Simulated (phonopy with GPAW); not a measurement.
# Atomic motion in the optical modes of BiPd

Sobolevskite (BiPd, space group P6₃/mmc, No. 194). Drawn are three of the zone-centre modes. The arrows give direction and relative size of each atom's displacement. Modes computed with LDA in GPAW and phonopy from the forces in 1 × 1 × 1 supercells with displaced atoms (12 × 12 × 8 k-points for the unit cell).

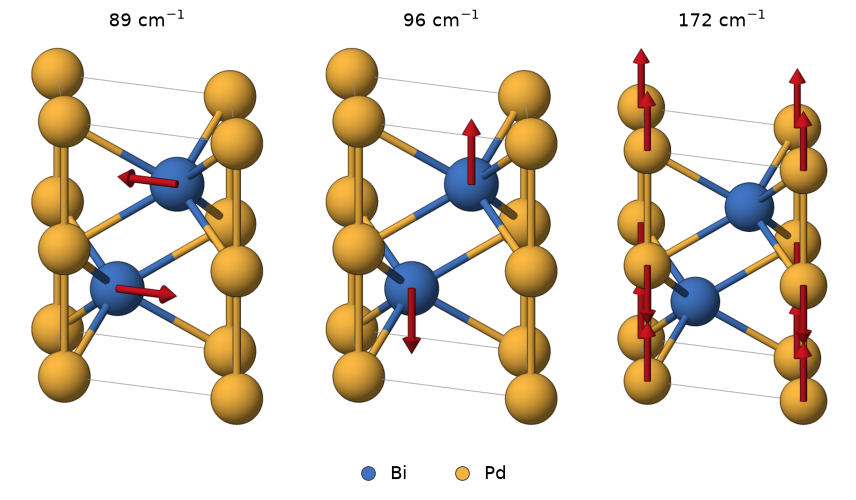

- The mode at 89 cm⁻¹ is twofold, so the motion can also point elsewhere; in it the Pd atoms stay at rest and the Bi atoms move.
- The mode at 96 cm⁻¹: only Bi atoms move.
- The mode at 172 cm⁻¹: the Bi atoms stay at rest and the Pd atoms move.

Cost of the run (GPAW, forces on displaced supercells, LDA, BiPd, 4 atoms, k-mesh 12×12×8, supercell 1×1×1): 6.8 min of wall time on 4 MPI ranks of Intel Xeon 6975P-C (Granite Rapids), shared host.
